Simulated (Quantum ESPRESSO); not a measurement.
# MoP: near-edge structure at the P K edge

MoP, hexagonal, space group P6̄m2 (No. 187); a = 3.223 Å and c = 3.191 Å. The nearest neighbours of the P atom in question are six Mo at 2.45 Å. The P K edge was computed with PBE in Quantum ESPRESSO's XSpectra, from dipole transitions into the empty bands. One of the 12 atoms of the repeated cell carries a core hole, and the excited electron sits in the lowest empty state. Each line is drawn as a Lorentzian of 0.4 eV half width that widens to 1.75 eV at 25 eV.

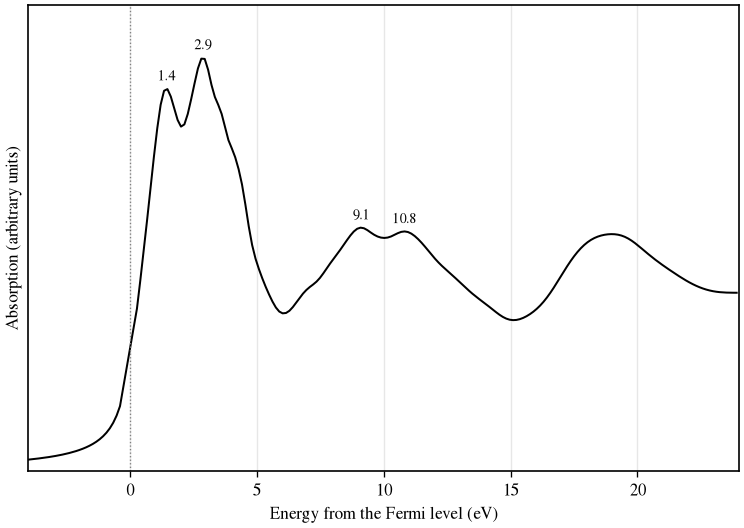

The dipole rule lets the 1s electron go into empty p states of the P atom alone. The curve peaks 2.9 eV above the Fermi level, with others at 1.4 eV, 9.1 eV, 10.8 eV and 19.0 eV. Half of the greatest height is reached at 0.5 eV. The cell is small for a core hole: its images are 5.6 Å away.

Wall times of the underlying runs (PBE, MoP, cutoff 49 Ry), all on 4 MPI ranks of Intel Xeon Platinum 8488C (Sapphire Rapids), shared host:

| program | run | atoms | k-mesh | core hole | wall time |
| --- | --- | --- | --- | --- | --- |
| Quantum ESPRESSO's pw.x | SCF | 2 | 10×10×8 | – | 5.7 s |
| Quantum ESPRESSO's pw.x | SCF | 12 | 5×5×4 | XCH | 46 s |
| Quantum ESPRESSO's xspectra.x | absorption spectrum | 12 | 6×6×5 | XCH | 4.8 min |

Each time is that of one step. Some steps read the files of earlier runs, which need not all be listed here.

[This study's Quantum ESPRESSO runs used version 7.5.]
